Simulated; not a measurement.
# Where Se_F-Ge_Y puts its levels in the gap of YF3 (Pnma)

Wanted: the transition levels of a complex in YF3 (Pnma), from a cell of 64 host atoms with 1 F and 1 Y taken out and 1 Se and 1 Ge put in.

Program: an electronic-structure code. Level of theory: place-levels on PBEsol runs: charge-transition levels and formation energies with image-charge correction and potential alignment at the atomic sites. Results are calculated unless marked as measured.

## (1) The structure

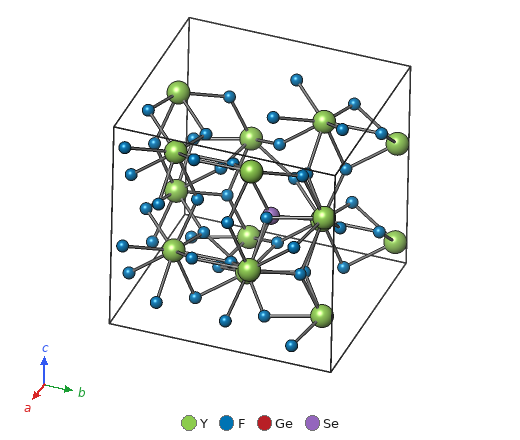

The starting structure, seen slightly off an axis (yttrium green, fluorine blue, germanium red, selenium purple). Ge lies hidden behind other atoms in this view.

The cell holds 64 atoms: 15 Y, 47 F, 1 Ge and 1 Se. Its edges and angles: a = 9.320 Å, b = 9.320 Å, c = 8.738 Å, α = 90.0°, β = 90.0°, γ = 85.6°. It derives from YF3 (space group Pnma). Nearest the centre at fractional (0.402, 0.348, 0.662): Se51 at 1.14 Å, Ge37 at 1.14 Å, F41 at 2.27 Å, F58 at 2.27 Å, F63 at 2.29 Å, F47 at 2.29 Å, F56 at 2.70 Å, F11 at 2.93 Å.

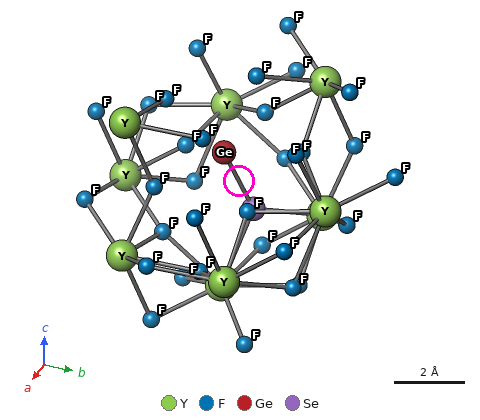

The atoms within 5 Å of the centre. A ring marks the centre wherever it is empty.

Known beforehand: the electronic dielectric constant, (2.82, 2.74, 2.68), and the static one, (10.04, 9.91, 15.72), computed on the host (DFPT, PBEsol).

The cell's shortest repeat is 8.7 Å.

## (2) The runs of each charge state

Levels follow from differences of total energies between charge states, each relaxed by itself.

The atoms start from small random displacements, which break the site symmetry. Forces are taken at the zone centre alone. The cell holds 1 electron more than the neutral one, with a uniform background that keeps it neutral on the whole. The electron count is odd, so at least one spin is unpaired; this run locks the moment at 1 μB.

One of the inputs; charge, spin and start change from state to state.

Contents of qm1_M1.relax/input.yaml:

```yaml
crystal:
  lattice:
    - [6.33103601, 6.83936156, 0.0]
    - [-6.33103601, 6.83936156, 0.0]
    - [0.0, 0.0, 8.73806166]
  atoms:
    - { symbol: "Y", position: [0.19045052, 0.55954948, 0.46932742] }
    - { symbol: "Y", position: [0.69045052, 0.05954948, 0.46932742] }
    - { symbol: "Y", position: [0.05954948, 0.19045052, 0.21932742] }
    - { symbol: "Y", position: [0.55954948, 0.69045052, 0.21932742] }
    - { symbol: "Y", position: [0.44045052, 0.30954948, 0.28067258] }
    - { symbol: "Y", position: [0.94045052, 0.80954948, 0.28067258] }
    - { symbol: "Y", position: [0.30954948, 0.94045052, 0.03067258] }
    - { symbol: "Y", position: [0.80954948, 0.44045052, 0.03067258] }
    - { symbol: F, position: [0.30095837, 0.13589914, 0.1890046] }
    - { symbol: F, position: [0.80095837, 0.63589914, 0.1890046] }
    - { symbol: F, position: [0.44904163, 0.11410086, 0.4390046] }
    - { symbol: F, position: [0.94904163, 0.61410086, 0.4390046] }
    - { symbol: F, position: [0.36410086, 0.69904163, 0.0609954] }
    - { symbol: F, position: [0.86410086, 0.19904163, 0.0609954] }
    - { symbol: F, position: [0.38589914, 0.55095837, 0.3109954] }
    - { symbol: F, position: [0.88589914, 0.05095837, 0.3109954] }
    - { symbol: F, position: [0.38655222, 0.86344778, 0.29472565] }
    - { symbol: F, position: [0.88655222, 0.36344778, 0.29472565] }
    - { symbol: F, position: [0.36344778, 0.38655222, 0.04472565] }
    - { symbol: F, position: [0.86344778, 0.88655222, 0.04472565] }
    - { symbol: F, position: [0.13655222, 0.11344778, 0.45527435] }
    - { symbol: F, position: [0.63655222, 0.61344778, 0.45527435] }
    - { symbol: F, position: [0.11344778, 0.63655222, 0.20527435] }
    - { symbol: F, position: [0.61344778, 0.13655222, 0.20527435] }
    - { symbol: F, position: [0.11410086, 0.94904163, 0.1890046] }
    - { symbol: F, position: [0.61410086, 0.44904163, 0.1890046] }
    - { symbol: F, position: [0.13589914, 0.80095837, 0.4390046] }
    - { symbol: F, position: [0.63589914, 0.30095837, 0.4390046] }
    - { symbol: F, position: [0.05095837, 0.38589914, 0.0609954] }
    - { symbol: F, position: [0.55095837, 0.88589914, 0.0609954] }
    - { symbol: F, position: [0.19904163, 0.36410086, 0.3109954] }
    - { symbol: F, position: [0.69904163, 0.86410086, 0.3109954] }
    - { symbol: "Y", position: [0.19045052, 0.55954948, 0.96932742] }
    - { symbol: "Y", position: [0.69045052, 0.05954948, 0.96932742] }
    - { symbol: "Y", position: [0.05954948, 0.19045052, 0.71932742] }
    - { symbol: "Y", position: [0.55954948, 0.69045052, 0.71932742] }
    - { symbol: Ge, position: [0.44045052, 0.30954948, 0.78067258] }
    - { symbol: "Y", position: [0.94045052, 0.80954948, 0.78067258] }
    - { symbol: "Y", position: [0.30954948, 0.94045052, 0.53067258] }
    - { symbol: "Y", position: [0.80954948, 0.44045052, 0.53067258] }
    - { symbol: F, position: [0.30095837, 0.13589914, 0.6890046] }
    - { symbol: F, position: [0.80095837, 0.63589914, 0.6890046] }
    - { symbol: F, position: [0.44904163, 0.11410086, 0.9390046] }
    - { symbol: F, position: [0.94904163, 0.61410086, 0.9390046] }
    - { symbol: F, position: [0.36410086, 0.69904163, 0.5609954] }
    - { symbol: F, position: [0.86410086, 0.19904163, 0.5609954] }
    - { symbol: F, position: [0.38589914, 0.55095837, 0.8109954] }
    - { symbol: F, position: [0.88589914, 0.05095837, 0.8109954] }
    - { symbol: F, position: [0.38655222, 0.86344778, 0.79472565] }
    - { symbol: F, position: [0.88655222, 0.36344778, 0.79472565] }
    - { symbol: Se, position: [0.36344778, 0.38655222, 0.54472565] }
    - { symbol: F, position: [0.86344778, 0.88655222, 0.54472565] }
    - { symbol: F, position: [0.13655222, 0.11344778, 0.95527435] }
    - { symbol: F, position: [0.63655222, 0.61344778, 0.95527435] }
    - { symbol: F, position: [0.11344778, 0.63655222, 0.70527435] }
    - { symbol: F, position: [0.61344778, 0.13655222, 0.70527435] }
    - { symbol: F, position: [0.11410086, 0.94904163, 0.6890046] }
    - { symbol: F, position: [0.61410086, 0.44904163, 0.6890046] }
    - { symbol: F, position: [0.13589914, 0.80095837, 0.9390046] }
    - { symbol: F, position: [0.63589914, 0.30095837, 0.9390046] }
    - { symbol: F, position: [0.05095837, 0.38589914, 0.5609954] }
    - { symbol: F, position: [0.55095837, 0.88589914, 0.5609954] }
    - { symbol: F, position: [0.19904163, 0.36410086, 0.8109954] }
    - { symbol: F, position: [0.69904163, 0.86410086, 0.8109954] }
  host:
    repeats: [1, 1, 2]
    atoms:
      - { symbol: "Y", position: [0.19045052, 0.55954948, 0.93865484] }
      - { symbol: "Y", position: [0.69045052, 0.05954948, 0.93865484] }
      # ... 30 more atoms of the perfect host
total_charge: -1
basis:
  ecutwfc: 420
  xc_grid: 2
hamiltonian:
  xc: pbesol
kpoints:
  mp_grid: { grid: [1, 1, 1] }
magnetization:
  spin_polarized: true
  initial_magnetization: 1
  spin_locking: { lock_magnetization: hard }
scf:
  occupations: { method: fixed }
  max_iter: 80
output:
  forces: true
  charged_corrections:
    epsilon: [2.82, 2.74, 2.68]
    static_epsilon: [10.04, 9.91, 15.72]
    defect_position: [0.402248, 0.347752, 0.66232]
relax:
  f_tol: 0.02
  max_steps: 80
  random_displacement: { seed: 5186 }
checkpoint:
  write: "../qm1_M1.relax.run"
  compress: false
  write_wavefunctions: true
  write_every: 100000
```

Run with:

```console
> dft run input.yaml --threads 4 --pin off --max-ram 6594MiB --backend cpu --events-out ev --progress --plain --runs-dir out
```

Defect states can disperse in a cell of this size, so the energy is taken again at a 2×2×2 shifted mesh, on the relaxed structure.

The run of this state that the levels use, under PBEsol:

Contents of qm1_M1.point/input.yaml:

```yaml
crystal:
  checkpoint: "../qm1_M1.relax.run"
  host: checkpoint
total_charge: -1
basis:
  ecutwfc: 420
  xc_grid: 2
hamiltonian:
  xc: pbesol
kpoints:
  mp_grid: { grid: [2, 2, 2], shift: [0.5, 0.5, 0.5] }
magnetization:
  spin_polarized: true
  initial_magnetization: 1
  spin_locking: { lock_magnetization: hard }
scf:
  occupations: { method: fermi_dirac, width: 0.01 }
  max_iter: 80
output:
  forces: true
  eigenvalues: true
  charged_corrections:
    epsilon: [2.82, 2.74, 2.68]
    static_epsilon: [10.04, 9.91, 15.72]
    defect_position: [0.402248, 0.347752, 0.66232]
  eigenstates: { localisation: true }
  populations: true
  efg: {}
  band_densities: [{ bands: [v1, v1] }, { bands: [c1, c1] }]
  write_density: true
  write_potential: true
  volumetric_format: npy
checkpoint:
  read: "../qm1_M1.relax.run"
  write: "../qm1_M1.point.run"
  compress: false
  write_wavefunctions: false
  write_every: 100000
```

Relaxations under PBEsol at the zone centre alone; times on 4 threads of Arm Neoverse V2, shared host:

```csv
charge,moment (μB),occupations,outcome,steps,largest displacement against the far atoms (Å),time
−1,1,fixed,converged,16,0.51,2.7 min
0,0,fixed,not converged,-,-,22 s
0,0,fermi-dirac,converged,19,0.87,100 s
+1,1,fixed,converged,16,0.66,2.3 min
```

Single points under PBEsol at a 2×2×2 shifted mesh; times on 4 threads of Arm Neoverse V2, shared host:

| charge | moment (μB) | occupations | outcome | time |
| --- | --- | --- | --- | --- |
| −1 | 1 | fermi-dirac | converged | 2.7 min |
| 0 | 0 | fermi-dirac | converged | 64 s |
| +1 | 1 | fermi-dirac | converged | 2 min |

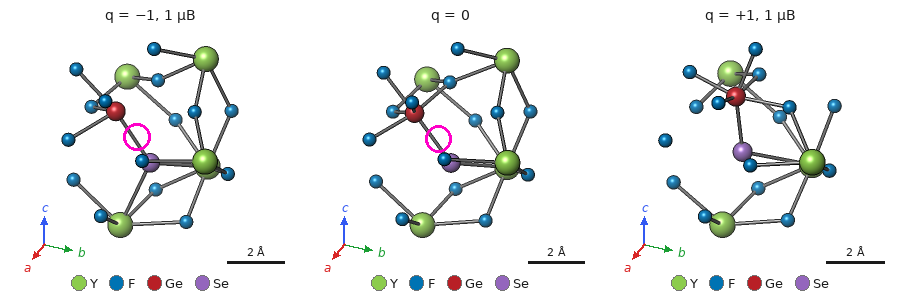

The structures near the centre after relaxation with PBEsol, by charge. A ring marks the centre wherever it is empty. Bonds to atoms that aren't drawn are left out.

Distances (Å) from the ideal centre to the nearest atoms after relaxation with PBEsol:

```
charge  moment (μB)       1.       2.      3.      4.      5.      6.
    −1            1  Se 1.05  Ge 1.33  F 2.33  F 2.38  F 2.57  F 2.68
     0            0  Se 0.97  Ge 1.35  F 2.19  F 2.32  F 2.67  F 2.69
    +1            1  Se 0.64  Ge 1.65  F 2.36  F 2.36  F 2.39  F 2.39
```

## (3) Placing the levels, PBEsol

A charged cell interacts with its images and the background, and its potential has another zero than the host's. place-levels removes the first by a point-charge model, screened by the static dielectric constant since the ions have relaxed around the charge, and the second by comparing potentials at atoms far from the defect.

The host is a run of the defect-free crystal in the same cutoffs, grids and k-points, so that basis and sampling errors cancel in part in the differences. The host is run in a cell of 32 atoms on a matching mesh. Its band edges are searched through the zone by a band path, so the gap is smaller than, or equal to, that on the mesh. Chemical potentials are energies per atom of F (F2 molecule), Se (trigonal (grey) selenium), Y (hcp) and Ge (diamond), run with the same functional and cutoff.

Contents of levels.point.yaml:

```yaml
host:
  run: host.point.run
states: [qm1_M1.point.run, q0.point.run, qp1_M1.point.run]
geometry_from:
  qm1_M1.point.run: qm1_M1.relax.run
  q0.point.run: q0.relax_smeared.run
  qp1_M1.point.run: qp1_M1.relax.run
  host.point.run: host.relax.run
chemical_potentials:
  F:
    energy: -797.642924
    dataset: <sha256 of the dataset>
  Se:
    energy: -5424.207155
    dataset: <sha256 of the dataset>
  "Y":
    energy: -3795.069672
    dataset: <sha256 of the dataset>
  Ge:
    energy: -4253.496485
    dataset: <sha256 of the dataset>
```

Run with:

```console
> dft place-levels levels.point.yaml -- --threads 4 --pin off --max-ram 6594MiB
```

Numbers of over 12 decimals in the logs are rounded to 6 here.

What it wrote:

```text
[... repeated set-up lines and file paths are left out, and long positions are rounded to six places ...]
(+1/0) 3.031 eV above the valence edge, 4.855 eV under the conduction edge
(0/-1) 4.205 eV above the valence edge, 3.680 eV under the conduction edge
formation energy of charge +1: +11.477 eV with the Fermi level at the valence edge
formation energy of charge 0: +14.508 eV with the Fermi level at the valence edge
formation energy of charge -1: +18.713 eV with the Fermi level at the valence edge
  edges by pbesol, gap 7.885 eV; the host is sampled to repeats of 25.32 Å
  the defect's cells are sampled to repeats of 25.32 Å, like sampling
  charge +1: -104353.2751 eV with its correction of +0.276 eV, at epsilon [10.04, 9.91, 15.72], aligned at sites: +0.0884 eV, mean over 35 atomic sites at or beyond 4.37 Å from the defect at [0.4022, 0.3478, 0.6623], with -0.006833 for the charge's moments [...]
  charge 0: +0.000 eV for its dipole among its images, +0.000 omitted
  charge -1: -104334.9324 eV with its correction of +0.032 eV, at epsilon [10.04, 9.91, 15.72], aligned at sites: +0.1552 eV, mean over 35 atomic sites at or beyond 4.37 Å from the defect at [0.4022, 0.3478, 0.6623], with +0.000000 for the charge's moments [...]
  of states[2] (qp1_M1.point.run): how wide its charge is, is not read beside other atoms or cores, and a band state would take no correction. [...]
  of states[0] (qm1_M1.point.run): how wide its charge is, is not read beside other atoms or cores, and a band state would take no correction. [...]
```

Elapsed: 0.18 s, on 4 threads of Arm Neoverse V2, shared host.

Levels between the charges placed, in eV above the valence top:

```csv
,gap (eV),(+1/0),(0/−1)
PBEsol,7.89,3.03,4.21
```

Corrections by state:

| charge | moment (μB) | image terms and alignment (eV) | band filling (eV) | ε used | over the lowest of its charge, as the program ranks them, band filling apart (eV) |
| --- | --- | --- | --- | --- | --- |
| +1 | 1.0 | 0.276 | - | principal values (9.91, 10.04, 15.72) | 0.000 |
| 0 | 0.0 | 0.000 | - | - | 0.000 |
| −1 | 1.0 | 0.032 | - | principal values (9.91, 10.04, 15.72) | 0.000 |

From the program's caveats on the states, each cut to its opening words:

- charge +1 (1 μB), −1 (1 μB): how wide its charge is, is not read beside other atoms or cores, and a band state would take no correction
- charge +1 (1 μB): its alignment with the host at atomic sites is doubtful: the mean over the far sites moves by +0.0830 eV from their farther parts to their nearer, more than [...]
- charge +1 (1 μB): its displacements don't fall off away from the defect: farther atoms stand 0.067 Å off the host's places

Chemical potentials of the elements' reference phases, run alike. Formation energies (elemental references), with the Fermi level at the valence top and at the conduction bottom (gap 7.89 eV):

| charge | at valence top (eV) | at conduction bottom (eV) | correction included (eV) |
| --- | --- | --- | --- |
| +1 | 11.48 | 19.36 | 0.28 |
| 0 | 14.51 | 14.51 | 0.00 |
| −1 | 18.71 | 10.83 | 0.03 |

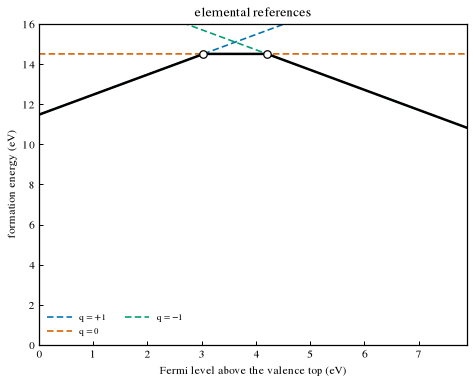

Formation energy against Fermi level; the thick line follows the lowest charge state and circles mark the transition levels.

The charge transition levels (eV, zero at the valence-band top of the host):

```
           conduction bottom  valence top
Se_F-Ge_Y               7.89         0.00
```

|  | level | energy (eV) |
| --- | --- | --- |
| Se_F-Ge_Y | (+1/0) | 3.03 |
| Se_F-Ge_Y | (0/−1) | 4.21 |

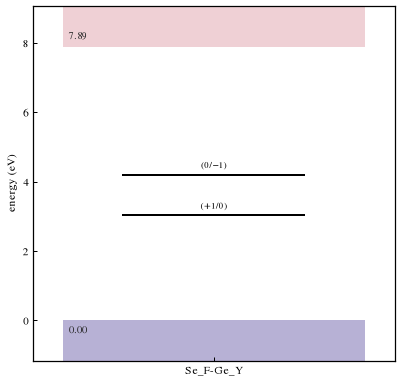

Charge transition levels. Shaded: valence and conduction bands.

## (4) What a wrong or other choice does

The levels are placed again with one choice changed, to see how much they rest on it.

levels.try0.yaml is levels.point.yaml with these lines changed:

```diff
+epsilon: 1.0001
+static_epsilon: 1.0001
```

Run with:

```console
> dft place-levels levels.try0.yaml -- --threads 4 --pin off --max-ram 6594MiB
```

What it wrote:

```text
(+1/0) 1.682 eV above the valence edge, 6.203 eV under the conduction edge
(0/-1) 5.544 eV above the valence edge, 2.342 eV under the conduction edge
formation energy of charge +1: +12.825 eV with the Fermi level at the valence edge
formation energy of charge 0: +14.508 eV with the Fermi level at the valence edge
formation energy of charge -1: +20.052 eV with the Fermi level at the valence edge
  edges by pbesol, gap 7.885 eV; the host is sampled to repeats of 25.32 Å
[... the lines on each state left out ...]
```

Wall time 0.18 s (4 threads of Arm Neoverse V2, shared host).

The change: no screening of the image charge.

Levels in eV above the valence top; the changed ones are not the defect's:

|  | gap (eV) | (+1/0) | (0/−1) |
| --- | --- | --- | --- |
| changed | 7.89 | 1.68 | 5.54 |
| as set up | 7.89 | 3.03 | 4.21 |

The largest shift is 1.35 eV.

## (5) Summary of results

* gap of the host: 7.89 eV (PBEsol)
* level (plus 1/0): 3.03 eV above the valence top
* level (0/minus 1): 4.21 eV above the valence top
* lowest of the charges placed, just above the valence top (0.02 eV): +1
* lowest of the charges placed, just below the conduction bottom (0.02 eV): −1
* lowest formation energy at mid-gap of the charges run, elemental references: 14.51 eV

What this shows: Of the charges placed (−1, 0 and +1), the lowest changes at 3.03 eV (+1/0) and 4.21 eV (0/−1) above the valence top, in a gap of 7.89 eV. Charges above +1 and below −1 were not placed, so these runs say nothing of levels that involve them. States placed: +1 at 1 μB; 0 at 0 μB; −1 at 1 μB. Other spin states or structures, where not listed, weren't placed. Se and Ge is taken at its element; compounds, which aren't counted here, bound the chemical potentials and would shift these formation energies. The program doubts the alignment of potentials for at least one state, a sign that the cell is small. What this leaves open: the images are only 8.7 Å apart; PBEsol makes the gap too small and tends to spread out bound carriers; where a gas molecule sets a chemical potential or the host's formation energy, its binding is uncorrected.

[Logs are printed without paths, hosts, clocks, repeated set-up lines and the standing remarks that a program may print on its own settings, such as how far it seeks lower states.]

[Hosts, paths, dates, database ids (printed as entryN), source tags and the programs' standing remarks are cut or masked in the printed files.]

[Where a table of states has a column of steps, it counts the stored structures, which are thinned; the runs took as many ionic steps or more.]

[A defect's name tells the site on which it was built; relaxed atoms can leave that site.]

[For some hosts the program warned that the k-mesh of the response run may be too coarse for force constants and the static dielectric constant; such warnings are not shown here.]
